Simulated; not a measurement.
Single-point calculation of Ti$_{48}$NO$_{8}$ (charge −1) (part 1 of 3)

System: Ti$_{48}$NO$_{8}$ (defect cell, 57 atoms in the cell, total charge −1).
Method: DFT PBE, scalar-relativistic, plane waves, PAW, spin-polarised.

The structure derives from an entry of the Crystallography Open Database.

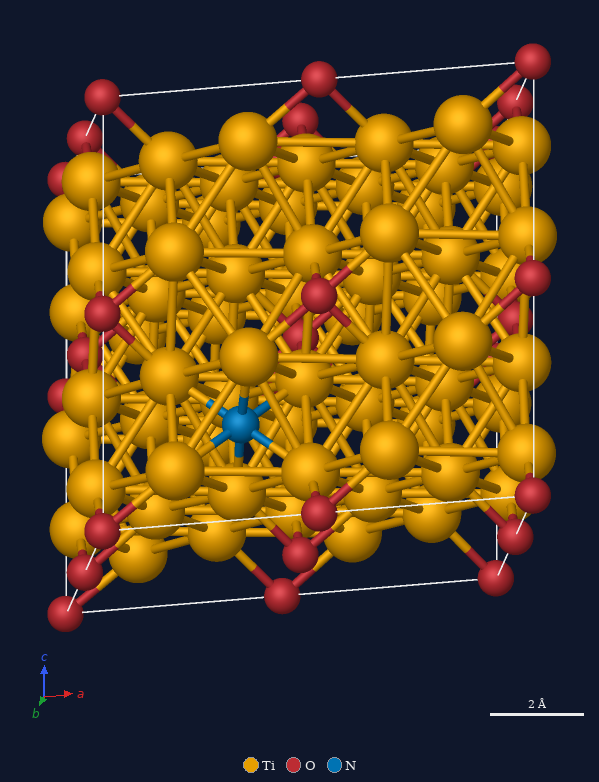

*The input geometry (ball-and-stick view of the cell of the calculation, seen at an oblique angle).*

### Key numbers

- outcome: converged
- electrons treated: 630
- free energy: −124922.3943 eV
- Fermi energy: 13.576 eV
- gap on the k-point mesh: none (metallic)
- net moment of the cell: 0.00 μB
- integrated absolute moment: 0.00 μB
- largest force (length of the vector): 0.038 eV/Å
- hardware: 8 threads of Arm Neoverse N1, 98 GiB of memory available, shared host
- wall time: 13 min (CPU time 1.7 h)
- peak memory: 11 GiB

### Notes

Warnings of the run: some starting moments were not kept. The k-point mesh is coarse for a cell of this size, so the results may not be converged.

### Input
```yaml
crystal:
  lattice:
    - [10.26, 0.0, 0.0]
    - [-5.13, 8.885421, 0.0]
    - [0.0, 0.0, 9.48]
  atoms:
    - { symbol: Ti, position: [0.1667008463, 0.0047862829, 0.1256790957], spin: 0.2 }
    - { symbol: Ti, position: [0.1648575335, 0.0003050024, 0.6291542548] }
    - { symbol: Ti, position: [0.1639932588, 0.499002045, 0.1300652656] }
    - { symbol: Ti, position: [0.1649569417, 0.4998303652, 0.6303729397] }
    - { symbol: Ti, position: [0.6643900378, -0.0008915196, 0.1313043816] }
    - { symbol: Ti, position: [0.6645414311, -0.0002273378, 0.6318185306] }
    - { symbol: Ti, position: [0.6680850365, 0.5029340077, 0.1285840635] }
    - { symbol: Ti, position: [0.6662870985, 0.5007523513, 0.6294103369] }
    - { symbol: Ti, position: [-0.0028053517, 0.1651708888, 0.1285642997] }
    - { symbol: Ti, position: [-0.0004589621, 0.1656535471, 0.62918253] }
    - { symbol: Ti, position: [0.0007262824, 0.6647467435, 0.1301146988] }
    - { symbol: Ti, position: [0.0005741973, 0.6652055716, 0.630446484] }
    - { symbol: Ti, position: [0.4950515477, 0.1616902104, 0.1257294074], spin: 0.2 }
    - { symbol: Ti, position: [0.5000002958, 0.1645614678, 0.629167631] }
    - { symbol: Ti, position: [0.5007943611, 0.6652005313, 0.1313763124] }
    - { symbol: Ti, position: [0.5001687551, 0.6645768614, 0.6318671009] }
    - { symbol: Ti, position: [0.3382887459, 0.3332765624, 0.1257537898], spin: 0.2 }
    - { symbol: Ti, position: [0.3355686439, 0.3355331428, 0.6295114364] }
    - { symbol: Ti, position: [0.3347237293, 0.8318039846, 0.1282672694] }
    - { symbol: Ti, position: [0.3345825559, 0.8339386998, 0.629343656] }
    - { symbol: Ti, position: [0.8348561551, 0.3357901911, 0.1300326775] }
    - { symbol: Ti, position: [0.8351132678, 0.3354331128, 0.6304674599] }
    - { symbol: Ti, position: [0.8346711469, 0.8355165639, 0.131153251] }
    - { symbol: Ti, position: [0.8355344988, 0.8356833647, 0.6319567464] }
    - { symbol: Ti, position: [0.0008188797, 0.3360562075, 0.3696018071] }
    - { symbol: Ti, position: [0.0004682029, 0.3353002845, 0.8693244643] }
    - { symbol: Ti, position: [-0.0026920361, 0.8321408065, 0.3710311139] }
    - { symbol: Ti, position: [-0.00058434, 0.8338188079, 0.8704754318] }
    - { symbol: Ti, position: [0.4952239908, 0.3334631023, 0.3740220917], spin: 0.2 }
    - { symbol: Ti, position: [0.4998438292, 0.3352706188, 0.8707203698] }
    - { symbol: Ti, position: [0.5009078513, 0.8355850699, 0.3683392817] }
    - { symbol: Ti, position: [0.5002776189, 0.8355624967, 0.8678675348] }
    - { symbol: Ti, position: [0.3383270349, 0.0049819179, 0.3739453406], spin: 0.2 }
    - { symbol: Ti, position: [0.3355499749, 6.58806e-05, 0.8702554415] }
    - { symbol: Ti, position: [0.3348042665, 0.5028742984, 0.3714042883] }
    - { symbol: Ti, position: [0.3344177091, 0.5005385594, 0.8704298762] }
    - { symbol: Ti, position: [0.8348994528, -0.0007901378, 0.3683665073] }
    - { symbol: Ti, position: [0.8355474511, -4.62913e-05, 0.8678440319] }
    - { symbol: Ti, position: [0.8349306991, 0.4991220048, 0.3697746955] }
    - { symbol: Ti, position: [0.8349251829, 0.4995578431, 0.869285403] }
    - { symbol: Ti, position: [0.1668941856, 0.1619283903, 0.3740882272], spin: 0.2 }
    - { symbol: Ti, position: [0.1647194838, 0.1645505302, 0.870372304] }
    - { symbol: Ti, position: [0.1641008415, 0.6650814663, 0.3696102085] }
    - { symbol: Ti, position: [0.1647008603, 0.6650284077, 0.8693378775] }
    - { symbol: Ti, position: [0.6681491375, 0.1652624995, 0.3713140003] }
    - { symbol: Ti, position: [0.6661910019, 0.1654805897, 0.8703142155] }
    - { symbol: Ti, position: [0.6644821451, 0.6653610715, 0.3684962832] }
    - { symbol: Ti, position: [0.6643412567, 0.6646313638, 0.8679404304] }
    - { symbol: O, position: [-0.0022978839, -0.0014274835, -0.0006240384] }
    - { symbol: O, position: [-0.0023094767, -0.0009041825, 0.5003113715] }
    - { symbol: O, position: [-4.89419e-05, 0.4999366067, -0.0005053935] }
    - { symbol: O, position: [8.45687e-05, 0.5001154446, 0.5002436544] }
    - { symbol: O, position: [0.5015359444, -0.0008952111, -0.0006764854] }
    - { symbol: O, position: [0.5009922991, -0.0015518747, 0.5003108039] }
    - { symbol: O, position: [0.5008890847, 0.5024257375, -0.0005558903] }
    - { symbol: O, position: [0.5015843233, 0.5024012352, 0.5004172065] }
    - { symbol: "N", position: [0.3333634934, 0.1666935321, 0.2498852528], spin: 0.2 }
magnetization:
  spin_polarized: true
total_charge: -1
basis:
  ecutwfc: 420
  fft_grid_basis: typed
kpoints:
  mp_grid: { grid: [3, 3, 1] }
hamiltonian:
  xc: pbe
  pseudopotentials: { kind: paw }
scf:
  occupations: { method: gaussian, width: 0.05 }
output:
  forces: true
  stress: false
  eigenvalues: true
  bader: true
  write_density: true
  volumetric_format: npy
  populations: true
```

Run as:
```bash
dft run input.yaml --threads 8 --pin off --max-ram 16384MiB --backend cpu --events-out ev --progress --plain --runs-dir out
```

### The program's output
```
Engine: dft, aarch64-unknown-linux-gnu
Pseudopotentials: kind: paw
Pseudopotential: Ti, paw, valence charge 12, recommended cutoff 420 eV (normal), Ti.paw
Pseudopotential: O, paw, valence charge 6, recommended cutoff 420 eV (normal), O.paw
Pseudopotential: N, paw, valence charge 5, recommended cutoff 420 eV (normal), N.paw
Functional definition: PBE
  parameter kappa = 0.804
  parameter beta = 0.06672455060314922
  exchange = pbe_x(kappa = kappa, mu = beta*pi^2/3)
  correlation = pbe_c(beta = beta)
Crystal: 57 atoms, lattice volume = 864.239 Å³
Basis set: ecut = 420 eV, 16855 PW (Γ), exchange–correlation on 144×144×128 points (8 copies of the dense FFT grid, shifted against one another)
Bands: 379, of which v1, the nominal top of the filled ones, is band 315 counted from 1 (314 counted from 0)
Symmetry: 1 space group operations
Space group: P1 (ITA 1), of the structure as read, at distance tolerance 9.5e-5 Å
Magnetic group: BNS 1.1 (UNI 1), of the structure as read, at distance tolerance 9.5e-5 Å
k-points: 5 of 9 (time reversal used)
Non-local potential: Ti, projectors of the file, l = 0: 3, l = 1: 2, l = 2: 3, l = 3: 1
Non-local potential: O, projectors of the file, l = 0: 2, l = 1: 2, l = 2: 1
Non-local potential: N, projectors of the file, l = 0: 2, l = 1: 2, l = 2: 1
PAW form: soft (Blöchl's): semilocal exchange-correlation on the pseudo side does not see the compensation charge
PAW one-centre angular grid: Ti, 590 points (default); XC on 64 Gauss nodes
PAW one-centre angular grid: O, 110 points (default); XC on 64 Gauss nodes
PAW one-centre angular grid: N, 110 points (default); XC on 64 Gauss nodes
Initial density: superposition of atomic densities (chi_scale 0.1, normalization cell, long waves kept (reshape's long-wave potential 0.27 eV rms))
Starting moments: Σ|m| = 1.4 μB on 7 of 57 sites
Initial wavefunctions: pseudopotential atomic-orbital guess
Functional: x = pbe(κ = 0.804, μ = 0.2195149727645171), c = pbe(β = 0.06672455060314922)
SCF iter   1: F=—  HF=-124956.240257 eV  |F-HF|=—  |Δ(HF+E_count)|=         —  Δρ=5.69e-2 (↑5.69e-2 ↓5.50e-2)  dr2=2.57e2  dr2_m=9.78e-2  M=0.214 μB ∫|m|=0.405 μB  β_m=0.30  ethr=3.10e-3  ⟨swp⟩=7.7  Hψ=15888  notcnv=0
Mixer restart at iter 1: flushing history
preconditioner: auto → Kerker (q_TF=auto, 2.588 Å⁻¹)  [metal: Δε(μ)=0.010 eV  Ē_g=4.134 eV  σ=0.050 eV  W_gap=0.11  n_scr=252 (ndim 8)  ℏωp=19.8 eV  f_vac=0.000  D(μ)=54.86/eV (n_scr^D=586)]
spin=Collinear: Kerker preconditioning applied to the charge; magnetization (m = ρ↑ − ρ↓) channel mixes plain (no charge-response kernel on spin).
SCF iter   2: F=—  HF=-124932.081314 eV  |F-HF|=—  |Δ(HF+E_count)|=    2.42e1  Δρ=2.36e-2 (↑2.36e-2 ↓2.22e-2)  dr2=6.65e1  dr2_m=5.44e-2  M=0.096 μB ∫|m|=0.326 μB  β_m=0.39  ethr=3.10e-3  ⟨swp⟩=3.1  Hψ=6991  notcnv=0  defer=466
SCF iter   3: F=—  HF=-124924.301199 eV  |F-HF|=—  |Δ(HF+E_count)|=    7.78e0  Δρ=1.26e-2 (↑1.25e-2 ↓1.26e-2)  dr2=1.99e1  dr2_m=1.48e-2  M=0.037 μB ∫|m|=0.213 μB  β_m=0.53  ethr=3.10e-3  ⟨swp⟩=3.0  Hψ=5811  notcnv=0  defer=466
SCF iter   4: F=—  HF=-124923.357767 eV  |F-HF|=—  |Δ(HF+E_count)|=   9.43e-1  Δρ=1.20e-2 (↑1.20e-2 ↓1.20e-2)  dr2=1.30e1  dr2_m=6.59e-4  M=-0.011 μB ∫|m|=0.095 μB  β_m=0.47  ethr=3.10e-3  ⟨swp⟩=3.0  Hψ=5292  notcnv=0  defer=487
SCF iter   5: F=—  HF=-124922.553761 eV  |F-HF|=—  |Δ(HF+E_count)|=   8.04e-1  Δρ=4.76e-3 (↑4.76e-3 ↓4.76e-3)  dr2=1.65e0  dr2_m=7.22e-5  M=-0.028 μB ∫|m|=0.050 μB  β_m=0.52  ethr=2.07e-3  ⟨swp⟩=2.4  Hψ=4594  notcnv=0  defer=487
SCF iter   6: F=—  HF=-124922.465195 eV  |F-HF|=—  |Δ(HF+E_count)|=   8.86e-2  Δρ=3.60e-3 (↑3.60e-3 ↓3.58e-3)  dr2=1.11e0  dr2_m=3.29e-5  M=-0.026 μB ∫|m|=0.043 μB  β_m=0.47  ethr=2.62e-4  ⟨swp⟩=3.3  Hψ=5319  notcnv=0  defer=496
SCF iter   7: F=—  HF=-124922.377665 eV  |F-HF|=—  |Δ(HF+E_count)|=   8.75e-2  Δρ=1.39e-3 (↑1.39e-3 ↓1.39e-3)  dr2=1.90e-1  dr2_m=1.56e-5  M=-0.023 μB ∫|m|=0.036 μB  β_m=0.55  ethr=1.77e-4  ⟨swp⟩=2.0  Hψ=4140  notcnv=0  defer=496
SCF iter   8: F=—  HF=-124922.390108 eV  |F-HF|=—  |Δ(HF+E_count)|=   1.24e-2  Δρ=6.17e-4 (↑6.16e-4 ↓6.17e-4)  dr2=3.31e-2  dr2_m=2.14e-6  M=-0.020 μB ∫|m|=0.028 μB  β_m=0.58  ethr=3.01e-5  ⟨swp⟩=2.0  Hψ=4478  notcnv=0  defer=496
SCF iter   9: F=—  HF=-124922.394073 eV  |F-HF|=—  |Δ(HF+E_count)|=   3.96e-3  Δρ=4.05e-4 (↑3.98e-4 ↓4.05e-4)  dr2=1.39e-2  dr2_m=1.00e-6  M=-0.019 μB ∫|m|=0.024 μB  β_m=0.57  ethr=5.26e-6  ⟨swp⟩=2.0  Hψ=4738  notcnv=0  defer=496
SCF iter  10: F=—  HF=-124922.394064 eV  |F-HF|=—  |Δ(HF+E_count)|=   8.73e-6  Δρ=1.73e-4 (↑1.68e-4 ↓1.73e-4)  dr2=1.57e-3  dr2_m=4.98e-7  M=-0.018 μB ∫|m|=0.021 μB  β_m=0.65  ethr=2.21e-6  ⟨swp⟩=2.0  Hψ=4052  notcnv=0  defer=496
SCF iter  11: F=—  HF=-124922.394365 eV  |F-HF|=—  |Δ(HF+E_count)|=   3.01e-4  Δρ=1.15e-4 (↑1.14e-4 ↓1.15e-4)  dr2=8.86e-4  dr2_m=2.03e-7  M=-0.016 μB ∫|m|=0.018 μB  β_m=0.56  ethr=2.49e-7  ⟨swp⟩=2.0  Hψ=5036  notcnv=0  defer=496
SCF iter  12: F=—  HF=-124922.394312 eV  |F-HF|=—  |Δ(HF+E_count)|=   5.35e-5  Δρ=6.10e-5 (↑6.00e-5 ↓6.10e-5)  dr2=2.50e-4  dr2_m=1.35e-7  M=-0.015 μB ∫|m|=0.017 μB  β_m=0.48  ethr=1.41e-7  ⟨swp⟩=2.0  Hψ=4642  notcnv=0  defer=496
SCF iter  13: F=—  HF=-124922.394304 eV  |F-HF|=—  |Δ(HF+E_count)|=   7.95e-6  Δρ=2.11e-5 (↑1.99e-5 ↓2.11e-5)  dr2=2.65e-5  dr2_m=1.01e-7  M=-0.014 μB ∫|m|=0.016 μB  β_m=0.68  ethr=3.96e-8  ⟨swp⟩=2.0  Hψ=4089  notcnv=0  defer=496
SCF iter  14: F=—  HF=-124922.394339 eV  |F-HF|=—  |Δ(HF+E_count)|=   3.51e-5  Δρ=1.97e-5 (↑1.92e-5 ↓1.97e-5)  dr2=2.97e-5  dr2_m=5.87e-8  M=-0.013 μB ∫|m|=0.014 μB  β_m=0.68  ethr=4.21e-9  ⟨swp⟩=2.0  Hψ=4956  notcnv=0  defer=496
SCF iter  15: F=—  HF=-124922.394337 eV  |F-HF|=—  |Δ(HF+E_count)|=   1.47e-6  Δρ=1.06e-5 (↑8.95e-6 ↓1.06e-5)  dr2=6.58e-6  dr2_m=4.56e-8  M=-0.012 μB ∫|m|=0.013 μB  β_m=0.60  ethr=4.21e-9  ⟨swp⟩=2.0  Hψ=4500  notcnv=0  defer=496
SCF iter  16: F=—  HF=-124922.394337 eV  |F-HF|=—  |Δ(HF+E_count)|=   2.48e-7  Δρ=4.96e-6 (↑4.96e-6 ↓3.68e-6)  dr2=1.12e-6  dr2_m=3.77e-8  M=-0.011 μB ∫|m|=0.013 μB  β_m=0.62  ethr=1.04e-9  ⟨swp⟩=2.0  Hψ=4519  notcnv=0  defer=496
SCF iter  17: F=—  HF=-124922.394337 eV  |F-HF|=—  |Δ(HF+E_count)|=   2.70e-8  Δρ=3.49e-6 (↑2.79e-6 ↓3.49e-6)  dr2=4.82e-7  dr2_m=3.11e-8  M=-0.011 μB ∫|m|=0.012 μB  β_m=0.62  ethr=1.78e-10  ⟨swp⟩=2.0  Hψ=4578  notcnv=0  defer=496
SCF iter  18: F=—  HF=-124922.394337 eV  |F-HF|=—  |Δ(HF+E_count)|=   1.37e-8  Δρ=3.15e-6 (↑1.99e-6 ↓3.15e-6)  dr2=3.83e-7  dr2_m=2.46e-8  M=-0.010 μB ∫|m|=0.011 μB  β_m=0.59  ethr=7.66e-11  ⟨swp⟩=2.0  Hψ=4762  notcnv=0  defer=496
SCF iter  19: F=—  HF=-124922.394337 eV  |F-HF|=—  |Δ(HF+E_count)|=   1.95e-8  Δρ=2.07e-6 (↑2.07e-6 ↓1.47e-6)  dr2=6.62e-8  dr2_m=1.90e-8  M=-0.009 μB ∫|m|=0.010 μB  β_m=0.65  ethr=6.08e-11  ⟨swp⟩=2.0  Hψ=4721  notcnv=0  defer=496
SCF iter  20: F=—  HF=-124922.394337 eV  |F-HF|=—  |Δ(HF+E_count)|=   4.19e-8  Δρ=1.73e-6 (↑1.73e-6 ↓1.61e-6)  dr2=9.59e-8  dr2_m=1.36e-8  M=-0.007 μB ∫|m|=0.008 μB  β_m=0.69  ethr=1.05e-11  ⟨swp⟩=2.0  Hψ=4994  notcnv=0  defer=496
SCF iter  21: F=—  HF=-124922.394337 eV  |F-HF|=—  |Δ(HF+E_count)|=   3.16e-8  Δρ=1.94e-6 (↑1.82e-6 ↓1.94e-6)  dr2=1.68e-7  dr2_m=1.02e-8  M=-0.007 μB ∫|m|=0.007 μB  β_m=0.60  ethr=1.05e-11  ⟨swp⟩=2.0  Hψ=4954  notcnv=0  defer=496
SCF iter  22: F=—  HF=-124922.394337 eV  |F-HF|=—  |Δ(HF+E_count)|=   3.99e-8  Δρ=1.38e-6 (↑1.38e-6 ↓1.32e-6)  dr2=9.51e-8  dr2_m=3.98e-9  M=-0.004 μB ∫|m|=0.005 μB  β_m=0.54  ethr=1.05e-11  ⟨swp⟩=2.5  Hψ=6497  notcnv=0  defer=496
SCF iter  23: F=—  HF=-124922.394337 eV  |F-HF|=—  |Δ(HF+E_count)|=   2.29e-8  Δρ=8.99e-7 (↑8.99e-7 ↓8.93e-7)  dr2=7.26e-8  dr2_m=1.55e-9  M=-0.003 μB ∫|m|=0.003 μB  β_m=0.55  ethr=1.05e-11  ⟨swp⟩=10.0  Hψ=15514  notcnv=0
SCF iter  24: F=—  HF=-124922.394337 eV  |F-HF|=—  |Δ(HF+E_count)|=   4.29e-9  Δρ=6.93e-7 (↑5.48e-7 ↓6.93e-7)  dr2=3.39e-8  dr2_m=8.49e-10  M=-0.002 μB ∫|m|=0.002 μB  β_m=0.68  ethr=1.05e-11  ⟨swp⟩=2.8  Hψ=7160  notcnv=0
SCF iter  25: F=-124922.394337 eV  HF=-124922.394337 eV  |F-HF|=1.59e-8  |Δ(HF+E_count)|=   2.50e-9  Δρ=5.19e-7 (↑4.75e-7 ↓5.19e-7)  dr2=1.78e-8  dr2_m=4.58e-10  M=-0.001 μB ∫|m|=0.001 μB  ethr=5.38e-12  ⟨swp⟩=2.3  Hψ=6997  notcnv=0
SCF 1 converged in 25 iterations: F = -124922.394337 eV  dr2 = 1.78e-8
  greatest PAW one-centre occupation: 0.999 electrons in one spin orbital (limit 2), on the Ti atom at site 10 (counted from 0), in its partial waves of l = 0
```
